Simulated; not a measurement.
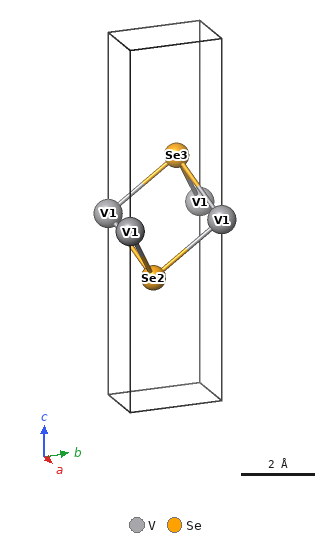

Figure 1. The starting structure (ball-and-stick view of the cell of the calculation, with the vacuum cut short, seen slightly off an axis; atoms are numbered from 1 in the order of the input). Near neighbours in the crystal (not all of them lie inside the picture): V has 6 Se at 2.49 Å; Se has 3 V at 2.49 Å.

## VSe2: geometry relaxation (part 1 of 2)

System: VSe2 (3 atoms in the cell).
Method: DFT PBE, scalar-relativistic, plane waves, PAW, spin-polarised.

The structure was made by a generator, so it may or may not be a known phase. Figures and captions count atoms from 1; the log counts them from 0 in places.

Input file
```yaml
crystal:
  lattice:
    - [3.3414413121, -2.563e-07, 0.0]
    - [-1.6707204341, 2.8937731897, 0.0]
    - [0.0, 0.0, 29.44228164]
  atoms:
    - { symbol: V, position: [0.0, 0.0, 0.2887004514], spin: 0.66 }
    - { symbol: Se, position: [0.6666666667, 0.3333333333, 0.2351332474] }
    - { symbol: Se, position: [0.3333333333, 0.6666666667, 0.3422676554] }
  periodic: [true, true, false]
basis:
  ecutwfc: 420
kpoints:
  mp_grid: { grid: [18, 18, 1] }
hamiltonian:
  xc: pbe
scf:
  occupations: { method: gaussian, width: 0.2 }
output:
  forces: true
  stress: true
  eigenvalues: true
  populations: true
  write_density: true
  write_potential: true
  elf: true
  volumetric_format: npy
magnetization:
  spin_polarized: true
relax:
  adjacent_minimum: "off"
  f_tol: 0.001
  max_steps: 60
  cell: { stress_2d_tol: 0.005 }
```

Command:
```bash
dft run input.yaml --threads 1 --pin off --max-ram 2560MiB --backend cpu --events-out ev --progress --plain --runs-dir out
```

Output
```
Engine: dft, x86_64-unknown-linux-gnu
Pseudopotentials: kind: paw
Pseudopotential: V, paw, valence charge 13, recommended cutoff 420 eV (normal), V.paw
Pseudopotential: Se, paw, valence charge 16, recommended cutoff 420 eV (normal), Se.paw
Functional definition: PBE
  parameter kappa = 0.804
  parameter beta = 0.06672455060314922
  exchange = pbe_x(kappa = kappa, mu = beta*pi^2/3)
  correlation = pbe_c(beta = beta)
Crystal: 3 atoms, lattice volume = 284.688 Å³
Basis set: ecut = 420 eV, 5631 PW (Γ), exchange–correlation on 48×48×400 points (8 copies of the dense FFT grid, shifted against one another)
Bands: 28, of which v1, the nominal top of the filled ones, is band 23 counted from 1 (22 counted from 0)
Symmetry: 12 space group operations
Space group: P-3m1 (ITA 164), of the structure as read, at distance tolerance 6.6e-5 Å
Magnetic group: BNS 164.85 (UNI 1315), of the structure as read, at distance tolerance 6.6e-5 Å
k-points: 37 of 324
Non-local potential: V, projectors of the file, l = 0: 3, l = 1: 2, l = 2: 3, l = 3: 1
Non-local potential: Se, projectors of the file, l = 0: 2, l = 1: 2, l = 2: 3, l = 3: 1
PAW form: soft (Blöchl's): semilocal exchange-correlation on the pseudo side does not see the compensation charge
PAW one-centre angular grid: V, 590 points (default); XC on 64 Gauss nodes
PAW one-centre angular grid: Se, 590 points (default); XC on 64 Gauss nodes
Initial density: superposition of atomic densities (neutral atoms: chi_scale 0, normalization atom)
Starting moments: Σ|m| = 0.66 μB on 1 of 3 sites
Initial wavefunctions: pseudopotential atomic-orbital guess
Functional: x = pbe(κ = 0.804, μ = 0.2195149727645171), c = pbe(β = 0.06672455060314922)
SCF iter   1: F=—  HF=-13853.280252 eV  |F-HF|=—  |Δ(HF+E_count)|=         —  Δρ=1.22e-2 (↑1.22e-2 ↓1.04e-2)  dr2=1.66e0  dr2_m=1.35e-2  M=0.496 μB ∫|m|=0.657 μB  β_m=0.30  ethr=3.10e-3  ⟨swp⟩=12.4  Hψ=12605  notcnv=0
Mixer restart at iter 1: flushing history
preconditioner: auto → LDOS  [metal: Δε(μ)=0.008 eV  Ē_g=8.164 eV  σ=0.200 eV  W_gap=0.02  n_scr=18 (ndim 8)  ℏωp=9.1 eV  f_vac=0.760  D(μ)=1.57/eV (n_scr^D=8)]
spin=Collinear: LDOS preconditioning applied to the charge; magnetization (m = ρ↑ − ρ↓) channel mixes plain (no charge-response kernel on spin).
SCF iter   2: F=—  HF=-13852.743420 eV  |F-HF|=—  |Δ(HF+E_count)|=   5.37e-1  Δρ=6.66e-3 (↑6.66e-3 ↓6.05e-3)  dr2=4.28e-1  dr2_m=5.69e-3  M=0.503 μB ∫|m|=0.670 μB  β_m=0.41  ethr=3.10e-3  ⟨swp⟩=2.9  Hψ=3829  notcnv=0  defer=30
SCF iter   3: F=—  HF=-13852.648261 eV  |F-HF|=—  |Δ(HF+E_count)|=   9.52e-2  Δρ=2.47e-3 (↑2.30e-3 ↓2.47e-3)  dr2=4.51e-2  dr2_m=1.16e-3  M=0.507 μB ∫|m|=0.684 μB  β_m=0.55  ethr=9.52e-4  ⟨swp⟩=2.6  Hψ=3248  notcnv=0  defer=30
SCF iter   4: F=—  HF=-13852.671441 eV  |F-HF|=—  |Δ(HF+E_count)|=         —  Δρ=6.31e-4 (↑4.59e-4 ↓6.31e-4)  dr2=8.37e-4  dr2_m=2.03e-4  M=0.520 μB ∫|m|=0.708 μB  β_m=0.55  ethr=1.00e-4  ⟨swp⟩=3.1  Hψ=3587  notcnv=0  defer=30
SCF iter   5: F=—  HF=-13852.673667 eV  |F-HF|=—  |Δ(HF+E_count)|=   2.23e-3  Δρ=4.43e-4 (↑3.89e-4 ↓4.43e-4)  dr2=1.51e-4  dr2_m=3.28e-4  M=0.531 μB ∫|m|=0.727 μB  β_m=0.78  ethr=1.86e-6  ⟨swp⟩=3.1  Hψ=3979  notcnv=0  defer=30
SCF iter   6: F=—  HF=-13852.674374 eV  |F-HF|=—  |Δ(HF+E_count)|=   7.07e-4  Δρ=2.70e-4 (↑2.70e-4 ↓2.43e-4)  dr2=6.72e-6  dr2_m=1.69e-4  M=0.545 μB ∫|m|=0.748 μB  β_m=0.89  ethr=3.35e-7  ⟨swp⟩=3.0  Hψ=3998  notcnv=0  defer=30
SCF iter   7: F=—  HF=-13852.674425 eV  |F-HF|=—  |Δ(HF+E_count)|=   5.08e-5  Δρ=1.30e-4 (↑4.27e-5 ↓1.30e-4)  dr2=4.80e-5  dr2_m=1.76e-5  M=0.555 μB ∫|m|=0.767 μB  β_m=0.83  ethr=1.49e-8  ⟨swp⟩=3.9  Hψ=4865  notcnv=0  defer=30
SCF iter   8: F=—  HF=-13852.674421 eV  |F-HF|=—  |Δ(HF+E_count)|=   4.65e-6  Δρ=5.56e-5 (↑5.56e-5 ↓4.65e-5)  dr2=6.58e-7  dr2_m=6.72e-6  M=0.558 μB ∫|m|=0.772 μB  β_m=0.85  ethr=1.49e-8  ⟨swp⟩=3.0  Hψ=4388  notcnv=0  defer=30
SCF iter   9: F=—  HF=-13852.674420 eV  |F-HF|=—  |Δ(HF+E_count)|=   1.84e-7  Δρ=3.56e-6 (↑2.13e-6 ↓3.56e-6)  dr2=8.26e-8  dr2_m=1.53e-8  M=0.560 μB ∫|m|=0.776 μB  β_m=0.86  ethr=1.46e-9  ⟨swp⟩=3.6  Hψ=4722  notcnv=0  defer=30
SCF iter  10: F=—  HF=-13852.674420 eV  |F-HF|=—  |Δ(HF+E_count)|=   7.67e-8  Δρ=1.93e-6 (↑1.93e-6 ↓1.43e-6)  dr2=1.71e-9  dr2_m=7.02e-9  M=0.560 μB ∫|m|=0.776 μB  β_m=0.89  ethr=1.84e-10  ⟨swp⟩=3.7  Hψ=4775  notcnv=0  defer=30
SCF iter  11: F=-13852.674420 eV  HF=-13852.674420 eV  |F-HF|=2.47e-10  |Δ(HF+E_count)|=   5.86e-9  Δρ=3.31e-7 (↑3.31e-7 ↓2.15e-7)  dr2=3.92e-10  dr2_m=1.45e-10  M=0.560 μB ∫|m|=0.776 μB  ethr=3.79e-12  ⟨swp⟩=16.1  Hψ=18313  notcnv=0
SCF 1 converged in 11 iterations: F = -13852.674420 eV  dr2 = 3.92e-10
  greatest PAW one-centre occupation: 1.000 electrons in one spin orbital (limit 2), on the Se atom at site 2 (counted from 0), in its partial waves of l = 2
relax step   1: F+E_penalty+E_count = -13852.67442048 eV  Δ(F+E_penalty+E_count) = +0.000e0 eV  max|allowed force component| = 1.511e-3 eV/Å  Δτ_max = 0.0000 Å  P = -0.047 N/m  Ω = 284.688 Å³  fix = [c, alpha, beta]  reactions: c +0.000 N/m  (11 SCF iters, dr2 threshold 1.00e-7 eV, accepted)
Crystal: 3 atoms, lattice volume = 284.388 Å³
Initial density: handed on by an earlier stage of this run
Starting moments: Σ|m| = 0.66 μB on 1 of 3 sites; this step starts from the density that it was given
Initial wavefunctions: those handed on with the density
iter 1 solved again at ethr=1.02e-8 eV; its pass at ethr=3.10e-3 eV (dr2=4.58e-6 eV) is discarded
SCF iter   1: F=—  HF=-13852.674527 eV  |F-HF|=—  |Δ(HF+E_count)|=         —  Δρ=4.80e-5 (↑4.80e-5 ↓3.83e-5)  dr2=4.29e-6  dr2_m=4.16e-6  M=0.558 μB ∫|m|=0.773 μB  β_m=0.65  ethr=1.02e-8  ⟨swp⟩=4.1  Hψ=12671  notcnv=0
preconditioner: auto → LDOS  [metal: Δε(μ)=0.019 eV  Ē_g=7.623 eV  σ=0.200 eV  W_gap=0.05  n_scr=14 (ndim 8)  ℏωp=9.1 eV  f_vac=0.766  D(μ)=1.59/eV (n_scr^D=8)]
spin=Collinear: LDOS preconditioning applied to the charge; magnetization (m = ρ↑ − ρ↓) channel mixes plain (no charge-response kernel on spin).
SCF iter   2: F=—  HF=-13852.674447 eV  |F-HF|=—  |Δ(HF+E_count)|=   8.03e-5  Δρ=2.46e-5 (↑2.45e-5 ↓2.46e-5)  dr2=1.08e-6  dr2_m=1.43e-6  M=0.558 μB ∫|m|=0.773 μB  β_m=0.62  ethr=9.52e-9  ⟨swp⟩=4.0  Hψ=4498  notcnv=0
SCF iter   3: F=—  HF=-13852.674447 eV  |F-HF|=—  |Δ(HF+E_count)|=   3.99e-7  Δρ=1.91e-5 (↑1.91e-5 ↓1.53e-5)  dr2=1.25e-7  dr2_m=7.51e-7  M=0.557 μB ∫|m|=0.772 μB  β_m=0.81  ethr=2.40e-9  ⟨swp⟩=3.5  Hψ=3876  notcnv=0
SCF iter   4: F=—  HF=-13852.674448 eV  |F-HF|=—  |Δ(HF+E_count)|=   3.60e-7  Δρ=3.92e-6 (↑1.91e-6 ↓3.92e-6)  dr2=3.62e-8  dr2_m=1.44e-8  M=0.557 μB ∫|m|=0.771 μB  β_m=0.86  ethr=2.78e-10  ⟨swp⟩=3.1  Hψ=4365  notcnv=0
SCF iter   5: F=—  HF=-13852.674448 eV  |F-HF|=—  |Δ(HF+E_count)|=   1.32e-8  Δρ=2.57e-6 (↑2.57e-6 ↓1.44e-6)  dr2=5.18e-9  dr2_m=9.64e-9  M=0.557 μB ∫|m|=0.771 μB  β_m=0.93  ethr=8.05e-11  ⟨swp⟩=3.0  Hψ=4178  notcnv=0
SCF iter   6: F=—  HF=-13852.674448 eV  |F-HF|=—  |Δ(HF+E_count)|=   4.13e-8  Δρ=2.86e-7 (↑2.10e-7 ↓2.86e-7)  dr2=4.47e-10  dr2_m=2.53e-11  M=0.557 μB ∫|m|=0.771 μB  β_m=0.90  ethr=1.15e-11  ⟨swp⟩=3.1  Hψ=4473  notcnv=0
iter 7 did not close the SCF: its close was put off until two iterations running show no level that it waits for move by more than its bar (scf_convergence_deferred on its scf_iter line)
SCF iter   7: F=-13852.674448 eV  HF=-13852.674448 eV  |F-HF|=1.63e-9  |Δ(HF+E_count)|=   1.06e-8  Δρ=5.76e-8 (↑5.76e-8 ↓4.10e-8)  dr2=1.20e-11  dr2_m=1.47e-12  M=0.557 μB ∫|m|=0.771 μB  β_m=0.92  ethr=1.00e-12  ⟨swp⟩=11.0  Hψ=15409  notcnv=0
iter 8 did not close the SCF: its close was put off until two iterations running show no level that it waits for move by more than its bar (scf_convergence_deferred on its scf_iter line)
SCF iter   8: F=-13852.674448 eV  HF=-13852.674448 eV  |F-HF|=5.64e-11  |Δ(HF+E_count)|=   1.66e-9  Δρ=2.04e-8 (↑2.04e-8 ↓1.67e-8)  dr2=6.77e-12  dr2_m=6.90e-14  M=0.557 μB ∫|m|=0.771 μB  β_m=0.92  ethr=1.00e-12  ⟨swp⟩=6.7  Hψ=10427  notcnv=0
SCF iter   9: F=-13852.674448 eV  HF=-13852.674448 eV  |F-HF|=7.28e-11  |Δ(HF+E_count)|=  9.09e-12  Δρ=3.91e-9 (↑3.91e-9 ↓3.18e-9)  dr2=1.56e-13  dr2_m=9.67e-15  M=0.557 μB ∫|m|=0.771 μB  ethr=1.00e-12  ⟨swp⟩=5.3  Hψ=9043  notcnv=0
SCF 2 converged in 9 iterations: F = -13852.674448 eV  dr2 = 1.56e-13
relax step   2: F+E_penalty+E_count = -13852.67444781 eV  Δ(F+E_penalty+E_count) = -2.733e-5 eV  max|allowed force component| = 4.526e-3 eV/Å  Δτ_max = 0.0011 Å  P = -0.017 N/m  Ω = 284.388 Å³  energy of the carried Pulay correction = +1.042e-5 eV  fix = [c, alpha, beta]  reactions: c -0.000 N/m  (9 SCF iters, accepted)
Crystal: 3 atoms, lattice volume = 284.298 Å³
iter 1 solved again at ethr=2.67e-9 eV; its pass at ethr=3.10e-3 eV (dr2=1.20e-6 eV) is discarded
SCF iter   1: F=—  HF=-13852.674451 eV  |F-HF|=—  |Δ(HF+E_count)|=         —  Δρ=2.77e-5 (↑2.77e-5 ↓1.22e-5)  dr2=1.27e-6  dr2_m=8.94e-7  M=0.556 μB ∫|m|=0.769 μB  β_m=0.65  ethr=2.67e-9  ⟨swp⟩=3.5  Hψ=12031  notcnv=0
preconditioner: auto → LDOS  [metal: Δε(μ)=0.015 eV  Ē_g=7.626 eV  σ=0.200 eV  W_gap=0.04  n_scr=14 (ndim 8)  ℏωp=9.1 eV  f_vac=0.766  D(μ)=1.60/eV (n_scr^D=8)]
spin=Collinear: LDOS preconditioning applied to the charge; magnetization (m = ρ↑ − ρ↓) channel mixes plain (no charge-response kernel on spin).
SCF iter   2: F=—  HF=-13852.674451 eV  |F-HF|=—  |Δ(HF+E_count)|=   7.28e-8  Δρ=1.35e-5 (↑1.35e-5 ↓8.78e-6)  dr2=2.94e-7  dr2_m=2.96e-7  M=0.556 μB ∫|m|=0.769 μB  β_m=0.65  ethr=2.67e-9  ⟨swp⟩=2.3  Hψ=2757  notcnv=0
SCF iter   3: F=—  HF=-13852.674452 eV  |F-HF|=—  |Δ(HF+E_count)|=   5.50e-7  Δρ=7.07e-6 (↑7.07e-6 ↓5.13e-6)  dr2=9.79e-8  dr2_m=8.76e-8  M=0.555 μB ∫|m|=0.769 μB  β_m=0.69  ethr=6.53e-10  ⟨swp⟩=4.0  Hψ=4286  notcnv=0
SCF iter   4: F=—  HF=-13852.674452 eV  |F-HF|=—  |Δ(HF+E_count)|=   2.37e-7  Δρ=2.18e-6 (↑1.30e-6 ↓2.18e-6)  dr2=5.81e-9  dr2_m=6.59e-9  M=0.555 μB ∫|m|=0.768 μB  β_m=0.82  ethr=2.18e-10  ⟨swp⟩=3.0  Hψ=3378  notcnv=0
SCF iter   5: F=—  HF=-13852.674452 eV  |F-HF|=—  |Δ(HF+E_count)|=   1.39e-9  Δρ=8.01e-7 (↑4.55e-7 ↓8.01e-7)  dr2=1.61e-9  dr2_m=7.78e-10  M=0.555 μB ∫|m|=0.768 μB  β_m=0.71  ethr=1.29e-11  ⟨swp⟩=3.0  Hψ=4339  notcnv=0
SCF iter   6: F=—  HF=-13852.674452 eV  |F-HF|=—  |Δ(HF+E_count)|=   1.13e-8  Δρ=3.31e-7 (↑2.48e-7 ↓3.31e-7)  dr2=2.46e-10  dr2_m=7.44e-11  M=0.555 μB ∫|m|=0.768 μB  β_m=0.86  ethr=3.58e-12  ⟨swp⟩=3.0  Hψ=4173  notcnv=0
iter 7 did not close the SCF: its close was put off until two iterations running show no level that it waits for move by more than its bar (scf_convergence_deferred on its scf_iter line)
SCF iter   7: F=-13852.674452 eV  HF=-13852.674452 eV  |F-HF|=1.70e-9  |Δ(HF+E_count)|=   2.80e-8  Δρ=4.91e-8 (↑4.65e-8 ↓4.91e-8)  dr2=9.64e-12  dr2_m=1.64e-12  M=0.555 μB ∫|m|=0.768 μB  β_m=0.90  ethr=1.00e-12  ⟨swp⟩=10.8  Hψ=15843  notcnv=0
iter 8 did not close the SCF: its close was put off until two iterations running show no level that it waits for move by more than its bar (scf_convergence_deferred on its scf_iter line)
SCF iter   8: F=-13852.674452 eV  HF=-13852.674452 eV  |F-HF|=5.82e-11  |Δ(HF+E_count)|=   1.80e-9  Δρ=1.06e-8 (↑9.78e-9 ↓1.06e-8)  dr2=2.53e-12  dr2_m=5.23e-15  M=0.555 μB ∫|m|=0.768 μB  β_m=0.90  ethr=1.00e-12  ⟨swp⟩=6.4  Hψ=10661  notcnv=0
SCF iter   9: F=-13852.674452 eV  HF=-13852.674452 eV  |F-HF|=2.18e-11  |Δ(HF+E_count)|=  1.46e-11  Δρ=8.22e-10 (↑8.17e-10 ↓8.22e-10)  dr2=7.81e-15  dr2_m=2.05e-16  M=0.555 μB ∫|m|=0.768 μB  ethr=1.00e-12  ⟨swp⟩=5.0  Hψ=8264  notcnv=0
SCF 3 converged in 9 iterations: F = -13852.674452 eV  dr2 = 7.81e-15
relax step   3: F+E_penalty+E_count = -13852.67445196 eV  Δ(F+E_penalty+E_count) = -4.146e-6 eV  max|allowed force component| = 3.264e-3 eV/Å  Δτ_max = 0.0004 Å  P = +0.012 N/m  Ω = 284.298 Å³  energy of the carried Pulay correction = +1.352e-5 eV  fix = [c, alpha, beta]  reactions: c +0.000 N/m  (9 SCF iters, accepted)
Crystal: 3 atoms, lattice volume = 284.334 Å³
iter 1 solved again at ethr=4.56e-10 eV; its pass at ethr=3.10e-3 eV (dr2=2.05e-7 eV) is discarded
SCF iter   1: F=—  HF=-13852.674452 eV  |F-HF|=—  |Δ(HF+E_count)|=         —  Δρ=1.13e-5 (↑1.13e-5 ↓4.95e-6)  dr2=2.18e-7  dr2_m=1.48e-7  M=0.556 μB ∫|m|=0.769 μB  β_m=0.65  ethr=4.56e-10  ⟨swp⟩=3.8  Hψ=12101  notcnv=0
preconditioner: auto → LDOS  [metal: Δε(μ)=0.015 eV  Ē_g=7.624 eV  σ=0.200 eV  W_gap=0.04  n_scr=14 (ndim 8)  ℏωp=9.1 eV  f_vac=0.766  D(μ)=1.60/eV (n_scr^D=8)]
spin=Collinear: LDOS preconditioning applied to the charge; magnetization (m = ρ↑ − ρ↓) channel mixes plain (no charge-response kernel on spin).
SCF iter   2: F=—  HF=-13852.674452 eV  |F-HF|=—  |Δ(HF+E_count)|=   3.73e-8  Δρ=5.49e-6 (↑5.49e-6 ↓3.57e-6)  dr2=4.92e-8  dr2_m=4.90e-8  M=0.556 μB ∫|m|=0.769 μB  β_m=0.65  ethr=4.56e-10  ⟨swp⟩=2.4  Hψ=2776  notcnv=0
SCF iter   3: F=—  HF=-13852.674452 eV  |F-HF|=—  |Δ(HF+E_count)|=   1.17e-7  Δρ=2.88e-6 (↑2.88e-6 ↓2.08e-6)  dr2=1.65e-8  dr2_m=1.44e-8  M=0.556 μB ∫|m|=0.769 μB  β_m=0.69  ethr=1.09e-10  ⟨swp⟩=3.9  Hψ=4319  notcnv=0
SCF iter   4: F=—  HF=-13852.674452 eV  |F-HF|=—  |Δ(HF+E_count)|=   6.73e-8  Δρ=8.94e-7 (↑5.34e-7 ↓8.94e-7)  dr2=9.99e-10  dr2_m=1.11e-9  M=0.556 μB ∫|m|=0.769 μB  β_m=0.82  ethr=3.66e-11  ⟨swp⟩=3.0  Hψ=3373  notcnv=0
SCF iter   5: F=—  HF=-13852.674452 eV  |F-HF|=—  |Δ(HF+E_count)|=  8.04e-10  Δρ=3.26e-7 (↑1.86e-7 ↓3.26e-7)  dr2=2.66e-10  dr2_m=1.28e-10  M=0.556 μB ∫|m|=0.769 μB  β_m=0.71  ethr=2.22e-12  ⟨swp⟩=3.1  Hψ=4337  notcnv=0
SCF iter   6: F=—  HF=-13852.674452 eV  |F-HF|=—  |Δ(HF+E_count)|=   3.20e-9  Δρ=1.45e-7 (↑1.07e-7 ↓1.45e-7)  dr2=4.30e-11  dr2_m=1.69e-11  M=0.556 μB ∫|m|=0.769 μB  β_m=0.86  ethr=1.00e-12  ⟨swp⟩=2.8  Hψ=3865  notcnv=0
iter 7 did not close the SCF: its close was put off until two iterations running show no level that it waits for move by more than its bar (scf_convergence_deferred on its scf_iter line)
SCF iter   7: F=-13852.674452 eV  HF=-13852.674452 eV  |F-HF|=5.49e-10  |Δ(HF+E_count)|=   8.05e-9  Δρ=1.95e-8 (↑1.95e-8 ↓1.86e-8)  dr2=3.32e-12  dr2_m=4.82e-14  M=0.556 μB ∫|m|=0.769 μB  β_m=0.90  ethr=1.00e-12  ⟨swp⟩=11.5  Hψ=14755  notcnv=0
iter 8 did not close the SCF: its close was put off until two iterations running show no level that it waits for move by more than its bar (scf_convergence_deferred on its scf_iter line)
SCF iter   8: F=-13852.674452 eV  HF=-13852.674452 eV  |F-HF|=2.73e-11  |Δ(HF+E_count)|=  6.20e-10  Δρ=6.65e-9 (↑6.65e-9 ↓4.21e-9)  dr2=5.72e-13  dr2_m=4.74e-15  M=0.556 μB ∫|m|=0.769 μB  β_m=0.89  ethr=1.00e-12  ⟨swp⟩=6.2  Hψ=9930  notcnv=0
SCF iter   9: F=-13852.674452 eV  HF=-13852.674452 eV  |F-HF|=6.55e-11  |Δ(HF+E_count)|=  1.64e-11  Δρ=8.81e-10 (↑8.81e-10 ↓4.35e-10)  dr2=2.45e-15  dr2_m=2.03e-16  M=0.556 μB ∫|m|=0.769 μB  ethr=1.00e-12  ⟨swp⟩=4.4  Hψ=7778  notcnv=0
SCF 4 converged in 9 iterations: F = -13852.674452 eV  dr2 = 2.45e-15
relax step   4: F+E_penalty+E_count = -13852.67445178 eV  Δ(F+E_penalty+E_count) = +1.773e-7 eV  max|allowed force component| = 1.990e-6 eV/Å  Δτ_max = 0.0002 Å  P = -0.000 N/m  Ω = 284.334 Å³  energy of the carried Pulay correction = +1.227e-5 eV  fix = [c, alpha, beta]  reactions: c -0.000 N/m  (9 SCF iters, accepted)
Initial wavefunctions: pseudopotential atomic-orbital guess (no wavefunctions were taken with the density)
iter 1 solved again at ethr=4.20e-7 eV; its pass at ethr=3.10e-3 eV (dr2=1.89e-4 eV) is discarded
```

The PBE cell relaxation behind this (3 atoms in its input) needed 4.8 min (wall time) on one thread of Intel Xeon at 2.7 GHz, with a peak memory of 0.87 GiB. The host was shared, so the time is rough. The program was a development build.
